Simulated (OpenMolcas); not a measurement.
## Multiconfigurational calculation, with input and output: V³⁺

- system: V³⁺, among 6 point charges of −1 e at 2 Å, octahedron (Oh), whose field is part of the energies.
- method: state-averaged CASSCF, active space 2 electrons in the shell 3d, basis ANO-RCC-VDZP, DKH2 scalar Hamiltonian, spin-orbit coupling by RASSI with atomic mean-field integrals (OpenMolcas)

Key numbers:

- outcome: converged
- energy of the lowest spin-free term: −951.15059 hartree
- energy of the lowest spin-orbit level: −951.15158 hartree
- largest spread among components of a term: 0.0 cm⁻¹
- hardware: 1 thread of Arm Neoverse V2, 24 GiB of memory available, shared host
- wall time: 4 s

Notes:

Without dynamic correlation the splittings between terms come out too large, often by 20 to 50 %. Limits: point charges lack covalency, field too small at true ligand charges.

Input:
```
&GATEWAY
Coord
1

V 0.0 0.0 0.0
Basis=ANO-RCC-VDZP
Group=XYZ
NoMove
AngMom=0.0 0.0 0.0
AMFI
XField
3 Angstrom 0
2.000000 0.000000 0.000000 -1.000000
0.000000 2.000000 0.000000 -1.000000
0.000000 0.000000 2.000000 -1.000000
&SEWARD
&RASSCF
FileOrb=start.orb
Symmetry=1
Spin=3
nActEl=2 0 0
Inactive=3 6
Ras2=5 0
CIRoot=10 10 1
SDav=10
CIMx=300
Iter=120 100
PrWF=0.3
OrbListing=Nothing
MaxOrb=0
>>> COPY $Project.JobIph JOB001
&RASSCF
FileOrb=start.orb
Symmetry=1
Spin=1
nActEl=2 0 0
Inactive=3 6
Ras2=5 0
CIRoot=15 15 1
SDav=15
CIMx=300
Iter=120 100
PrWF=0.3
OrbListing=Nothing
MaxOrb=0
>>> COPY $Project.JobIph JOB002
&RASSI
NrOfJobIphs=2 10 15
1 2 3 4 5 6 7 8 9 10
1 2 3 4 5 6 7 8 9 10 11 12 13 14 15
IphNames
JOB001
JOB002
EJob
SpinOrbit
DIPRint=1.0
SOCoupling=1000.0
Subsets=2
Property=9
'ANGMOM' 1 'ANGMOM' 2 'ANGMOM' 3 'MLTPL  1' 1 'MLTPL  1' 2 'MLTPL  1' 3
'AMFI' 1 'AMFI' 2 'AMFI' 3
SOProperty=3
'ANGMOM' 1 'ANGMOM' 2 'ANGMOM' 3
```

The file start.orb holds starting orbitals from an earlier step. A driver script formed the levels outside the program, from RASSI's spin-orbit matrix and the active-space energies, averaged over the components of each term or state.

Command:
```bash
OMP_NUM_THREADS=1 MOLCAS_MEM=1689 MOLCAS_PROJECT=a pymolcas a.inp > a.log  # once for each step of the input, in one work folder
```

Log (extracts):
```
--- SEWARD ---
Basis set label: V.ANO-RCC...5S4P2D1F.

      Electronic valence basis set:
      ------------------
      Associated Effective Charge  23.000000 au
      Associated Actual Charge     23.000000 au
      Nuclear Model: Point charge

      Shell  nPrim  nBasis  Cartesian Spherical Contaminant
         s      21       5        X
         p      15       4        X
         d      10       2                 X
         f       6       1                 X
                  Relativistic Douglas-Kroll-Hess integrals:
                    - DKH order of Hamiltonian: 2
                    - DKH order of Properties : 0
                  Atomic mean-field integrals
--- RASSCF ---
Wave function specifications:
      -----------------------------

      Number of closed shell electrons          18
      Number of electrons in active shells       2
      Max number of holes in RAS1 space          0
      Max nr of electrons in RAS3 space          0
      Number of inactive orbitals                9
      Number of active orbitals                  5
      Number of secondary orbitals              20
      Spin quantum number                      1.0
      State symmetry                             1
Orbital specifications:
      -----------------------

      Symmetry species                           1   2
                                                ag  au
      Frozen orbitals                            0   0
      Inactive orbitals                          3   6
      Active orbitals                            5   0
      RAS1 orbitals                              0   0
      RAS2 orbitals                              5   0
      RAS3 orbitals                              0   0
      Secondary orbitals                         7  13
      Deleted orbitals                           0   0
      Number of basis functions                 15  19
      Number of CSFs                            10
      Number of root(s) required                10
      Iter CI   SX   CI       RASSCF       Energy    max ROT     max BLB   max BLB  Level Ln srch  Step   QN
          iter iter root      energy       change     param      element    value   shift minimum  type update
 Nr of preliminary CI iterations:   1
        1   1    5    0  -950.95301995    0.00E+00  -2.25E-01*   6  12 2 -3.25E-01*  0.28   0.00    SX    NO
        2   1    5    0  -951.11573115   -1.63E-01*  1.20E-02    6  12 2  1.01E-01*  0.46   0.00    SX    NO
        3   1    4    0  -951.11995675   -4.23E-03*  7.79E-03    2  11 2  6.02E-03*  0.44   0.00    SX    NO
        4   1    4    0  -951.12012779   -1.71E-04* -9.70E-04    4  10 2  3.70E-03*  0.44   0.00    SX    NO
        5   1    4    0  -951.12013697   -9.18E-06* -5.18E-04    4  10 2  5.60E-04*  0.44   1.28    QN   YES
        6   1    3    0  -951.12013757   -5.94E-07*  2.12E-05    6   9 2 -3.21E-05   0.44   0.99    QN   YES
        7   1    3    0  -951.12013757   -1.35E-09   1.43E-06    6   9 2 -4.96E-06   0.44   1.04    QN   YES
      Convergence after  7 iterations
        8   1    3    0  -951.12013757   -3.40E-11   1.43E-06    6  12 2 -7.31E-07   0.44   1.04    QN   YES
      Natural orbitals and occupation numbers for root  1
      sym 1:   0.903474   0.903474   0.096526   0.096526   0.000000
      Natural orbitals and occupation numbers for root  2
      sym 1:   0.903573   0.096427   0.096427   0.903573   0.000000
      Natural orbitals and occupation numbers for root  3
      sym 1:   0.150278   0.849722   0.849722  -0.000000   0.150278
::    RASSCF root number  1 Total energy:   -951.15059130
::    RASSCF root number  2 Total energy:   -951.15059130
::    RASSCF root number  3 Total energy:   -951.15059130
::    RASSCF root number  4 Total energy:   -951.13994850
::    RASSCF root number  5 Total energy:   -951.13994850
::    RASSCF root number  6 Total energy:   -951.13994850
::    RASSCF root number  7 Total energy:   -951.12692515
::    RASSCF root number  8 Total energy:   -951.06761038
::    RASSCF root number  9 Total energy:   -951.06761038
::    RASSCF root number 10 Total energy:   -951.06761038
--- RASSCF ---
Wave function specifications:
      -----------------------------

      Number of closed shell electrons          18
      Number of electrons in active shells       2
      Max number of holes in RAS1 space          0
      Max nr of electrons in RAS3 space          0
      Number of inactive orbitals                9
      Number of active orbitals                  5
      Number of secondary orbitals              20
      Spin quantum number                      0.0
      State symmetry                             1
Orbital specifications:
      -----------------------

      Symmetry species                           1   2
                                                ag  au
      Frozen orbitals                            0   0
      Inactive orbitals                          3   6
      Active orbitals                            5   0
      RAS1 orbitals                              0   0
      RAS2 orbitals                              5   0
      RAS3 orbitals                              0   0
      Secondary orbitals                         7  13
      Deleted orbitals                           0   0
      Number of basis functions                 15  19
      Number of CSFs                            15
      Number of root(s) required                15
      Iter CI   SX   CI       RASSCF       Energy    max ROT     max BLB   max BLB  Level Ln srch  Step   QN
          iter iter root      energy       change     param      element    value   shift minimum  type update
 Nr of preliminary CI iterations:   1
        1   1    3    0  -951.04767667    0.00E+00  -1.57E-02    5  12 1 -7.01E-03*  0.44   0.00    SX    NO
        2   1    4    0  -951.04828447   -6.08E-04* -1.71E-03    4  10 2 -6.65E-03*  0.43   0.00    SX    NO
        3   1    4    0  -951.04831620   -3.17E-05* -7.71E-04    4  10 2 -8.84E-04*  0.43   0.00    SX    NO
        4   1    4    0  -951.04831832   -2.12E-06* -1.67E-04    4  10 2 -3.41E-04*  0.43   0.00    SX    NO
        5   1    3    0  -951.04831848   -1.53E-07* -6.99E-05    4  10 2 -7.44E-05   0.43   1.37    QN   YES
        6   1    3    0  -951.04831849   -1.21E-08* -1.16E-06    4   7 2  2.24E-06   0.43   1.00    QN   YES
        7   1    2    0  -951.04831849   -7.84E-12   6.96E-08    4  10 2  5.62E-07   0.43   0.98    QN   YES
      Convergence after  7 iterations
        8   1    2    0  -951.04831849    1.25E-12   6.96E-08    6  12 2  6.85E-08   0.43   0.98    QN   YES
      Natural orbitals and occupation numbers for root  1
      sym 1:   0.419002   0.601567   0.016552   0.805429   0.157450
      Natural orbitals and occupation numbers for root  2
      sym 1:   0.124515   0.823699   0.027962   0.581216   0.442608
      Natural orbitals and occupation numbers for root  3
      sym 1:   0.295867   0.707038   0.000002   0.292645   0.704449
::    RASSCF root number  1 Total energy:   -951.08506845
::    RASSCF root number  2 Total energy:   -951.08506845
::    RASSCF root number  3 Total energy:   -951.08506845
::    RASSCF root number  4 Total energy:   -951.08110860
::    RASSCF root number  5 Total energy:   -951.08110860
::    RASSCF root number  6 Total energy:   -951.05016876
::    RASSCF root number  7 Total energy:   -951.05016876
::    RASSCF root number  8 Total energy:   -951.05016876
::    RASSCF root number  9 Total energy:   -951.04348013
::    RASSCF root number 10 Total energy:   -951.04348013
::    RASSCF root number 11 Total energy:   -951.04348013
::    RASSCF root number 12 Total energy:   -951.04213379
::    RASSCF root number 13 Total energy:   -951.03998552
::    RASSCF root number 14 Total energy:   -951.03998552
::    RASSCF root number 15 Total energy:   -950.90430328
--- RASSI ---
SPIN-FREE ENERGIES:
  (Shifted by EMIN (a.u.) =       -951.1505913012)

 SF State       Relative EMIN(au)   Rel lowest level(eV)    D:o, cm**(-1)      L_eff

     1             0.0000000000        0.0000000000              0.0000         3.0
     2             0.0000000000        0.0000000000              0.0000         3.0
     3             0.0000000000        0.0000000000              0.0000         3.0
     4             0.0106428015        0.2896053810           2335.8249         3.0
     5             0.0106428015        0.2896053810           2335.8249         3.0
     6             0.0106428015        0.2896053810           2335.8249         3.0
     7             0.0236661464        0.6439886512           5194.1188         3.0
    11             0.0655228520        1.7829676340          14380.6038         2.1
    12             0.0655228520        1.7829676340          14380.6038         2.1
    13             0.0655228520        1.7829676340          14380.6038         2.1
    14             0.0694826978        1.8907205286          15249.6895         2.3
    15             0.0694826978        1.8907205286          15249.6895         2.3
    10             0.0829809245        2.2580259869          18212.2078         1.0
     8             0.0829809245        2.2580259869          18212.2078         1.0
     9             0.0829809245        2.2580259869          18212.2078         1.0
    16             0.1004225363        2.7326364224          22040.1991         3.9
    17             0.1004225363        2.7326364224          22040.1991         3.9
    18             0.1004225363        2.7326364224          22040.1991         3.9
    19             0.1071111746        2.9146435430          23508.1856         4.0
    20             0.1071111746        2.9146435430          23508.1856         4.0
    21             0.1071111746        2.9146435430          23508.1856         4.0
    22             0.1084575135        2.9512792913          23803.6728         4.0
    23             0.1106057789        3.0097365704          24275.1625         3.8
    24             0.1106057789        3.0097365704          24275.1625         3.8
    25             0.2462880201        6.7018384437          54053.9724         0.2
     Dipole printing threshold changed to   1.00000000E+00
Eigenvalues of complex Hamiltonian:
   -----------------------------------
  (Shifted by EMIN (a.u.) =       -951.1505913012)

 SO State       Relative EMIN(au)   Rel lowest level(eV)    D:o, cm**(-1)     J-value

     1            -0.0009839466        0.0000000000              0.0000         2.2
     2            -0.0009839466        0.0000000000              0.0000         1.8
     3            -0.0008257803        0.0043039233             34.7135         2.2
     4            -0.0008257803        0.0043039233             34.7135         2.2
     5            -0.0008257803        0.0043039233             34.7135         2.1
     6             0.0006362985        0.0440891151            355.6027         3.0
     7             0.0006362985        0.0440891151            355.6027         3.0
     8             0.0006362985        0.0440891151            355.6027         2.3
     9             0.0014501672        0.0662356089            534.2262         3.2
    10             0.0101570848        0.3031629067           2445.1737         2.4
    11             0.0103099427        0.3073223836           2478.7222         2.5
    12             0.0103099427        0.3073223836           2478.7222         2.4
    13             0.0103099427        0.3073223836           2478.7222         2.4
    14             0.0109696601        0.3252742071           2623.5134         2.9
    15             0.0109696601        0.3252742071           2623.5134         2.4
    16             0.0109696601        0.3252742071           2623.5134         2.9
    17             0.0111012728        0.3288555714           2652.3991         2.6
    18             0.0111012728        0.3288555714           2652.3991         3.1
    19             0.0237981256        0.6743545382           5439.0362         2.6
    20             0.0237981256        0.6743545382           5439.0362         2.9
    21             0.0237981256        0.6743545382           5439.0362         2.6
    22             0.0654661653        1.8081996607          14584.1138         1.7
    23             0.0654661653        1.8081996607          14584.1138         1.6
    24             0.0654661653        1.8081996607          14584.1138         1.7
    25             0.0693693523        1.9144107897          15440.7643         2.0
    26             0.0693693523        1.9144107897          15440.7643         1.6
    27             0.0819719249        2.2573442610          18206.7093         0.1
    28             0.0824941583        2.2715549559          18321.3263         0.6
    29             0.0824941583        2.2715549559          18321.3263         0.6
    30             0.0824941583        2.2715549559          18321.3263         1.0
    31             0.0835621863        2.3006174780          18555.7314         1.0
    32             0.0835621863        2.3006174780          18555.7314         1.8
    33             0.0835621863        2.3006174780          18555.7314         1.8
    34             0.0835988660        2.3016155815          18563.7816         1.2
    35             0.0835988660        2.3016155815          18563.7816         1.9
    36             0.1004389043        2.7598563693          22259.7428         3.0
    37             0.1004389043        2.7598563693          22259.7428         3.4
    38             0.1004389043        2.7598563693          22259.7428         3.0
    39             0.1071205003        2.9416718592          23726.1836         1.6
    40             0.1071205003        2.9416718592          23726.1836         3.8
    41             0.1071205003        2.9416718592          23726.1836         3.8
Weights of the five most important spin-orbit-free states for each spin-orbit state.

 SO State  Total energy (au)           Spin-free states, spin, and weights
 -------------------------------------------------------------------------------------------------------
    1        -0.000984       3 1.0  0.6530    2 1.0  0.1639    1 1.0  0.1635    5 1.0  0.0096    6 1.0  0.0095
    2        -0.000984       1 1.0  0.4902    2 1.0  0.4897    4 1.0  0.0127    6 1.0  0.0033    5 1.0  0.0032
    3        -0.000826       3 1.0  0.4955    2 1.0  0.4927    1 1.0  0.0041    4 1.0  0.0037    5 1.0  0.0022
    4        -0.000826       1 1.0  0.4906    3 1.0  0.3868    2 1.0  0.1148    4 1.0  0.0030    6 1.0  0.0025
    5        -0.000826       1 1.0  0.4975    2 1.0  0.3848    3 1.0  0.1100    6 1.0  0.0034    5 1.0  0.0033
    6         0.000636       3 1.0  0.4957    2 1.0  0.2889    1 1.0  0.2069    4 1.0  0.0042    5 1.0  0.0022
    7         0.000636       3 1.0  0.4956    1 1.0  0.2889    2 1.0  0.2070    4 1.0  0.0042    6 1.0  0.0022
    8         0.000636       1 1.0  0.4957    2 1.0  0.4956    5 1.0  0.0042    6 1.0  0.0042    3 1.0  0.0002
    9         0.001450       1 1.0  0.3333    3 1.0  0.3333    2 1.0  0.3333   22 0.0  0.0001   10 1.0  0.0000
   10         0.010157       4 1.0  0.3333    5 1.0  0.3333    6 1.0  0.3333    1 1.0  0.0000    2 1.0  0.0000
   11         0.010310       5 1.0  0.4905    6 1.0  0.4888    7 1.0  0.0109    1 1.0  0.0038    2 1.0  0.0037
   12         0.010310       4 1.0  0.4898    6 1.0  0.2864    5 1.0  0.2049    7 1.0  0.0109    3 1.0  0.0038
```

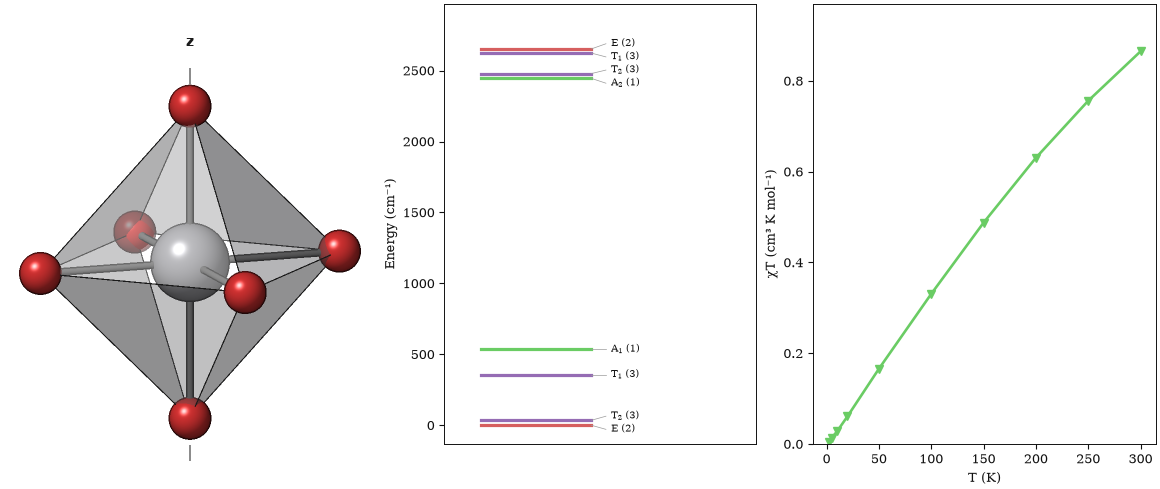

*V³⁺ (3d²) among 6 point charges of −1 e at 2 Å, arranged as: octahedron (Oh), with its levels and susceptibility. Labels give the representation in O, Td, D4 or D3 as the site allows (double group for half-integer spin) where it could be assigned and, in brackets, the degeneracy; spin-free states, where drawn, share the zero of the spin-orbit levels. Powder susceptibility by Van Vleck's formula.*

The ground level is E, doubly degenerate, 100 % from states of spin multiplicity 3. Its principal g values are all close to zero. The next level lies at 35 cm⁻¹ (T₂). χT is 0.00544 cm³ K mol⁻¹ at 2 K and 0.865 at 300 K, an effective moment of 2.63 μB.
